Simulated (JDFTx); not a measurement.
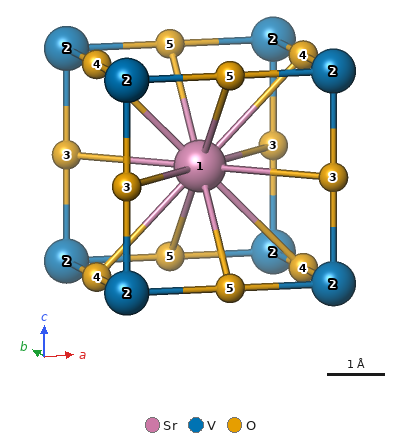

*The structure (ball-and-stick view of the cell of the calculation, seen slightly off an axis; atoms are numbered from 1 in the order of the input). An atom can appear more than once, as a periodic image.*

**Single-point calculation, with input and output: SrVO3**

The run: single-point calculation of SrVO3 (Pm-3m, 5 atoms in the cell). Method and program: Kohn-Sham DFT of a periodic cell, PBE, DFT+U, PseudoDojo-SR-PBE-0.5-standard, spin-polarised (JDFTx 1.7.0 (patched build)).

The structure derives from an entry of the Crystallography Open Database.

Input file
```
include SrVO3.lattice
coords-type Lattice
include SrVO3.ionpos

ion-species pseudo/Sr.upf
ion-species pseudo/V.upf
ion-species pseudo/O.upf
elec-cutoff 42 336
elec-ex-corr gga-PBE
kpoint-folding 5 5 5
elec-smearing Fermi 0.0018374661
elec-n-bands 29
spintype z-spin
initial-magnetic-moments V 2
elec-initial-magnetization 2 no
add-U V d 0.293995
electronic-SCF nIterations 100 energyDiffThreshold 1e-09
electronic-minimize nIterations 30 energyDiffThreshold 1e-7
converge-empty-states yes
forces-output-coords Cartesian

dump-name run.$VAR
dump End Ecomponents EigStats BandEigs Kpoints Forces Stress RhoAtom
```

File SrVO3.lattice
```
lattice \
    7.2582490721     0.0000000000     0.0000000000 \
    0.0000000000     7.2582490721     0.0000000000 \
    0.0000000000     0.0000000000     7.2582490721
```

File SrVO3.ionpos
```
ion Sr     0.5000000000     0.5000000000     0.5000000000 1
ion V      0.0000000000     0.0000000000     0.0000000000 1
ion O      0.0000000000     0.0000000000     0.5000000000 1
ion O      0.0000000000     0.5000000000     0.0000000000 1
ion O      0.5000000000     0.0000000000     0.0000000000 1
```

Run on 1 thread of Intel Xeon @ 2.70GHz, 189 GiB of memory available, shared host.

Command:
```bash
jdftx -c 1 -i SrVO3.in -o SrVO3.out
```

What the program printed
```
*************** JDFTx 1.7.0 (patched build) ***************

Input parsed successfully to the following command list (including defaults):
[... the input with its defaults ...]

---------- Setting up symmetries ----------

Found 48 point-group symmetries of the bravais lattice
Found 48 space-group symmetries with basis
Applied RMS atom displacement 0 bohrs to make symmetries exact.

---------- Initializing the Grid ----------
R =
[      7.25825            0            0  ]
[            0      7.25825            0  ]
[            0            0      7.25825  ]
unit cell volume = 382.38
G =
[   0.865661          0          0  ]
[          0   0.865661          0  ]
[          0          0   0.865661  ]
Minimum fftbox size, Smin = [  60  60  60  ]
Chosen fftbox size, S = [  60  60  60  ]

---------- Initializing tighter grid for wavefunction operations ----------
R =
[      7.25825            0            0  ]
[            0      7.25825            0  ]
[            0            0      7.25825  ]
unit cell volume = 382.38
G =
[   0.865661          0          0  ]
[          0   0.865661          0  ]
[          0          0   0.865661  ]
Minimum fftbox size, Smin = [  44  44  44  ]
Chosen fftbox size, S = [  48  48  48  ]

---------- Exchange Correlation functional ----------
Initalized PBE GGA exchange.
Initalized PBE GGA correlation.

---------- Setting up pseudopotentials ----------
Width of ionic core gaussian charges (only for fluid interactions / plotting) set to 0

Reading pseudopotential file 'pseudo/Sr.upf':
  'Sr' pseudopotential, 'PBE' functional
  Generated using ONCVPSP code by D. R. Hamann
  10 valence electrons, 3 orbitals, 6 projectors, 1001 radial grid points, with lMax = 2
    4S    l: 0   occupation:  2.0   eigenvalue: -1.503063
    4P    l: 1   occupation:  6.0   eigenvalue: -0.838698
    5S    l: 0   occupation:  2.0   eigenvalue: -0.129587
  Core radius for overlap checks: 1.50 bohrs.

Reading pseudopotential file 'pseudo/V.upf':
  'V' pseudopotential, 'PBE' functional
  Generated using ONCVPSP code by D. R. Hamann
  13 valence electrons, 4 orbitals, 6 projectors, 1001 radial grid points, with lMax = 2
    3S    l: 0   occupation:  2.0   eigenvalue: -2.581105
    3P    l: 1   occupation:  6.0   eigenvalue: -1.618486
    3D    l: 2   occupation:  3.0   eigenvalue: -0.189795
    4S    l: 0   occupation:  2.0   eigenvalue: -0.172804
  Core radius for overlap checks: 1.61 bohrs.

Reading pseudopotential file 'pseudo/O.upf':
  'O' pseudopotential, 'PBE' functional
  Generated using ONCVPSP code by D. R. Hamann
  6 valence electrons, 2 orbitals, 5 projectors, 936 radial grid points, with lMax = 2
    2S    l: 0   occupation:  2.0   eigenvalue: -0.880572
    2P    l: 1   occupation:  4.0   eigenvalue: -0.331869
  Core radius for overlap checks: 1.39 bohrs.

Initialized 3 species with 5 total atoms.

Folded 1 k-points by 5x5x5 to 125 k-points.

---------- Setting up k-points, bands, fillings ----------
Reduced to 10 k-points under symmetry.
Computing the number of bands and number of electrons
Calculating initial fillings.
nElectrons:  41.000000   nBands: 29   nStates: 20

----- Setting up reduced wavefunction bases (one per k-point) -----
average nbasis = 4970.408 , ideal nbasis = 4971.226

---------- Setting up ewald sum ----------
Optimum gaussian width for ewald sums = 2.214353 bohr.
Real space sum over 729 unit cells with max indices [  4  4  4  ]
Reciprocal space sum over 2197 terms with max indices [  6  6  6  ]

---------- Allocating electronic variables ----------
Initializing wave functions:  linear combination of atomic orbitals
Note: number of bands (29) exceeds available atomic orbitals (27)
Sr pseudo-atom occupations:   s ( 2 2 )  p ( 6 )
V (M=2) pseudo-atom majority spin occupations:   s ( 1 0 )  p ( 3 )  d ( 3.5 )
V (M=2) pseudo-atom minority spin occupations:   s ( 1 0 )  p ( 3 )  d ( 1.5 )
O pseudo-atom occupations:   s ( 2 )  p ( 4 )
	FillingsUpdate:  mu: +1.685779406  nElectrons: 41.000000  magneticMoment: [ Abs: 0.38747  Tot: +0.38746 ]
LCAOMinimize: Iter:   0  F: -137.6238161708228063  |grad|_K:  2.447e-02  alpha:  1.000e+00
	FillingsUpdate:  mu: +1.505837845  nElectrons: 41.000000  magneticMoment: [ Abs: 0.64405  Tot: +0.64405 ]
LCAOMinimize: Iter:   1  F: -140.6508320571012689  |grad|_K:  4.049e-02  alpha:  1.672e-01  linmin: -1.168e-01  cgtest:  4.451e-01
	FillingsUpdate:  mu: +0.703915122  nElectrons: 41.000000  magneticMoment: [ Abs: 0.27113  Tot: +0.26808 ]
[... 44 lines of inner loops ...]
LCAOMinimize: Iter:  17  F: -150.1872841217482062  |grad|_K:  2.174e-06  alpha:  1.125e+00  linmin:  1.285e-04  cgtest: -3.982e-03
	FillingsUpdate:  mu: +0.512130074  nElectrons: 41.000000  magneticMoment: [ Abs: 2.60462  Tot: +1.00000 ]
LCAOMinimize: Iter:  18  F: -150.1872841365244824  |grad|_K:  1.418e-06  alpha:  3.718e-01  linmin:  9.578e-05  cgtest: -2.153e-04
LCAOMinimize: Converged (|Delta F|<1.000000e-06 for 2 iters).

-------- Electronic minimization -----------
Will mix electronic density at each iteration.
	FillingsUpdate:  mu: +0.512130074  nElectrons: 41.000000  magneticMoment: [ Abs: 2.60462  Tot: +1.00000 ]
	FillingsUpdate:  mu: +0.489856447  nElectrons: 41.000000  magneticMoment: [ Abs: 2.60462  Tot: +1.00000 ]
SCF: Cycle:  0   F: -150.289851310924632   dF: -1.026e-01   |Residual|: 4.483e-01   |deigs|: 1.050e-01
	FillingsUpdate:  mu: +0.449921902  nElectrons: 41.000000  magneticMoment: [ Abs: 2.51848  Tot: +1.00000 ]
SCF: Cycle:  1   F: -150.419175934492444   dF: -1.293e-01   |Residual|: 2.385e-01   |deigs|: 4.551e-02
	FillingsUpdate:  mu: +0.426335506  nElectrons: 41.000000  magneticMoment: [ Abs: 2.29011  Tot: +1.00000 ]
SCF: Cycle:  2   F: -150.450409366995132   dF: -3.123e-02   |Residual|: 6.296e-02   |deigs|: 2.696e-02
	FillingsUpdate:  mu: +0.421150300  nElectrons: 41.000000  magneticMoment: [ Abs: 2.40631  Tot: +1.00000 ]
SCF: Cycle:  3   F: -150.452040373124987   dF: -1.631e-03   |Residual|: 2.743e-02   |deigs|: 4.286e-03
	FillingsUpdate:  mu: +0.421353948  nElectrons: 41.000000  magneticMoment: [ Abs: 2.48523  Tot: +1.00000 ]
SCF: Cycle:  4   F: -150.452159285729294   dF: -1.189e-04   |Residual|: 1.563e-02   |deigs|: 1.484e-03
	FillingsUpdate:  mu: +0.420463197  nElectrons: 41.000000  magneticMoment: [ Abs: 2.52452  Tot: +1.00000 ]
SCF: Cycle:  5   F: -150.452215716694241   dF: -5.643e-05   |Residual|: 8.246e-03   |deigs|: 8.494e-04
	FillingsUpdate:  mu: +0.419761168  nElectrons: 41.000000  magneticMoment: [ Abs: 2.53743  Tot: +1.00000 ]
SCF: Cycle:  6   F: -150.452227513659579   dF: -1.180e-05   |Residual|: 4.881e-03   |deigs|: 4.978e-04
	FillingsUpdate:  mu: +0.419555349  nElectrons: 41.000000  magneticMoment: [ Abs: 2.55112  Tot: +1.00000 ]
SCF: Cycle:  7   F: -150.452231546993943   dF: -4.033e-06   |Residual|: 1.428e-03   |deigs|: 3.957e-04
	FillingsUpdate:  mu: +0.419617098  nElectrons: 41.000000  magneticMoment: [ Abs: 2.55652  Tot: +1.00000 ]
SCF: Cycle:  8   F: -150.452232297465400   dF: -7.505e-07   |Residual|: 7.425e-04   |deigs|: 2.793e-04
	FillingsUpdate:  mu: +0.419658254  nElectrons: 41.000000  magneticMoment: [ Abs: 2.55682  Tot: +1.00000 ]
SCF: Cycle:  9   F: -150.452232516552328   dF: -2.191e-07   |Residual|: 2.159e-04   |deigs|: 2.900e-04
	FillingsUpdate:  mu: +0.419657087  nElectrons: 41.000000  magneticMoment: [ Abs: 2.55701  Tot: +1.00000 ]
SCF: Cycle: 10   F: -150.452232552851115   dF: -3.630e-08   |Residual|: 6.339e-05   |deigs|: 2.659e-04
	FillingsUpdate:  mu: +0.419651810  nElectrons: 41.000000  magneticMoment: [ Abs: 2.55701  Tot: +1.00000 ]
SCF: Cycle: 11   F: -150.452232564551991   dF: -1.170e-08   |Residual|: 3.126e-05   |deigs|: 4.875e-04
	FillingsUpdate:  mu: +0.419652829  nElectrons: 41.000000  magneticMoment: [ Abs: 2.55709  Tot: +1.00000 ]
SCF: Cycle: 12   F: -150.452232567261831   dF: -2.710e-09   |Residual|: 2.285e-05   |deigs|: 3.180e-04
	FillingsUpdate:  mu: +0.419653801  nElectrons: 41.000000  magneticMoment: [ Abs: 2.55722  Tot: +1.00000 ]
SCF: Cycle: 13   F: -150.452232568418879   dF: -1.157e-09   |Residual|: 6.714e-06   |deigs|: 6.808e-04
	FillingsUpdate:  mu: +0.419653644  nElectrons: 41.000000  magneticMoment: [ Abs: 2.55722  Tot: +1.00000 ]
SCF: Cycle: 14   F: -150.452232568659099   dF: -2.402e-10   |Residual|: 4.161e-06   |deigs|: 3.035e-04
	FillingsUpdate:  mu: +0.419653608  nElectrons: 41.000000  magneticMoment: [ Abs: 2.55723  Tot: +1.00000 ]
SCF: Cycle: 15   F: -150.452232568759740   dF: -1.006e-10   |Residual|: 2.391e-06   |deigs|: 2.290e-04
SCF: Converged (|Delta E|<1.000000e-09 for 2 iters).

Setting wave functions to eigenvectors of Hamiltonian
Converging empty states (this may take a while): |deigs|: 2.402e-03

# Stress tensor in Cartesian coordinates [Eh/a0^3]:
[ -0.000374724            0            0  ]
[            0 -0.000374724            0  ]
[            0            0 -0.000374724  ]

# Ionic positions in lattice coordinates:
ion Sr   0.500000000000000   0.500000000000000   0.500000000000000 1
ion V   0.000000000000000   0.000000000000000   0.000000000000000 1
ion O   0.000000000000000   0.000000000000000   0.500000000000000 1
ion O   0.000000000000000   0.500000000000000   0.000000000000000 1
ion O   0.500000000000000   0.000000000000000   0.000000000000000 1

# Forces in Cartesian coordinates:
force Sr   0.000000000000000   0.000000000000000   0.000000000000000 1
force V  -0.000000000000000   0.000000000000000  -0.000000000000000 1
force O   0.000000000000000  -0.000000000000000   0.000000000000000 1
force O   0.000000000000000  -0.000000000000000  -0.000000000000000 1
force O   0.000000000000000  -0.000000000000000   0.000000000000000 1

# Energy components:
   Eewald =     -114.2557389790012792
       EH =       35.2707850962052731
     Eloc =     -117.3391288811195352
      Enl =       -1.8584019677826913
      Exc =      -32.5229101365322180
 Exc_core =        7.1491711257631323
       KE =       72.8159368302894165
        U =        0.2884063732129887
-------------------------------------
     Etot =     -150.4518805389649572
       TS =        0.0003520297947914
-------------------------------------
        F =     -150.4522325687597402

IonicMinimize: Iter:   0  F: -150.452232568759740  |grad|_K:  2.855e-42
IonicMinimize: Converged (|grad|_K<1.000000e-04).

#--- Lowdin population analysis ---
# oxidation-state Sr +1.734
# magnetic-moments Sr -0.002
# oxidation-state V +1.247
# magnetic-moments V +1.870
# oxidation-state O -0.888 -0.888 -0.888
# magnetic-moments O -0.296 -0.296 -0.296

Dumping 'run.eigStats' ...
	eMin: -1.976373 at state 0 ( [ +0.000000 +0.000000 +0.000000 ] spin 1 )
	HOMO: +0.417764 at state 7 ( [ +0.200000 +0.200000 +0.400000 ] spin 1 )
	mu  : +0.419653
	LUMO: +0.441524 at state 5 ( [ +0.000000 +0.400000 +0.400000 ] spin 1 )
	eMax: +0.750648 at state 9 ( [ +0.400000 +0.400000 +0.400000 ] spin 1 )
	HOMO-LUMO gap: +0.023760
	Optical gap  : +0.025551 at state 7 ( [ +0.200000 +0.200000 +0.400000 ] spin 1 )
Done!
```

Key numbers

```csv
quantity,value
outcome,converged
space group (tolerance 0.01 Å),Pm-3m (221)
electrons treated,41
free energy,−4094.0138 eV
Fermi energy,11.419 eV
gap on the k-point mesh,none (metallic)
net moment of the cell,1.00 μB
integrated absolute moment,2.56 μB
pressure,11.02 GPa
largest force (length of the vector),under 0.001 eV/Å
wall time,3.5 min
peak memory,0.23 GiB
```

Notes

Points of doubt noted for this run: coarse mesh. The cell is under a pressure of 11.0 GPa at this level, so it is not at its equilibrium volume.
